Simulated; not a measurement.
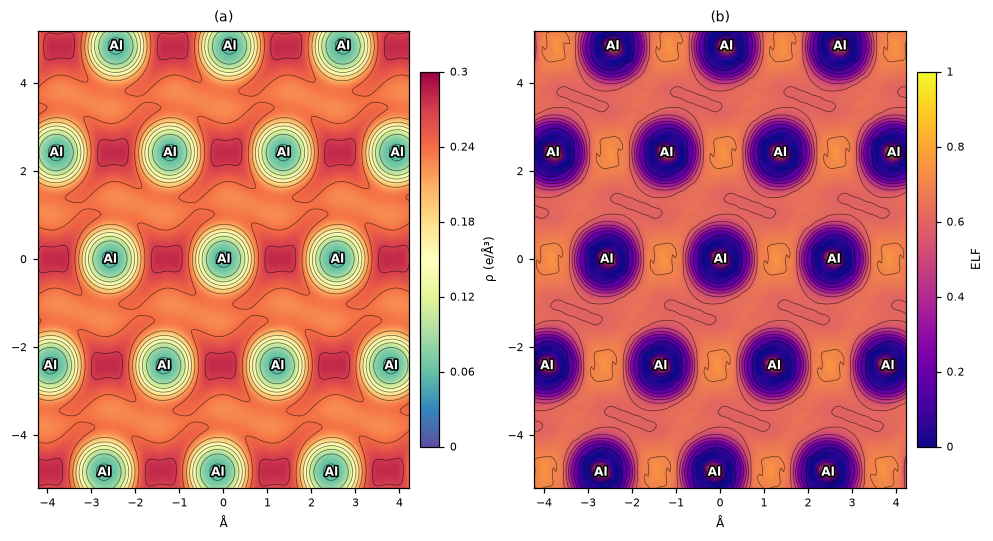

The picture shows: Al. (a) valence pseudo-density; (b) ELF on the (11̄0) plane of the conventional cell.

Space group C2/m; changed on purpose from its base cell (engineering shear strain xz -0.0933, normal strain along z -0.0467); computed pressure about 7 GPa in this cell; computed without spin polarisation; PAW files of the earlier set (soft_1).

Method: DFT LDA+D3(BJ), scalar-relativistic, plane waves, PAW.

Core electrons are frozen (PAW), and the valence fields are smoothed inside the atomic spheres.

Interpret the plot.

Answer. Atoms in the plane: Al. Al–Al (2.58 Å): ρ at the midpoint is about 0.28 e/Å³; the ELF peaks at about 0.75 between the atoms. Al–Al (2.71 Å): ρ at the midpoint is about 0.24 e/Å³; the ELF peaks at about 0.65 between the atoms. Al–Al (2.78 Å): ρ is about 0.23 e/Å³ halfway; the ELF peaks at about 0.60 between the atoms. Between the atoms the lowest density in this plane is 0.23 e/Å³.

Cost: the LDA+D3(BJ) single point behind this took 31 s of wall time on one thread of Arm Neoverse N1, with a peak memory of 0.49 GiB. The host was shared, so the time is rough. The program was a development build.
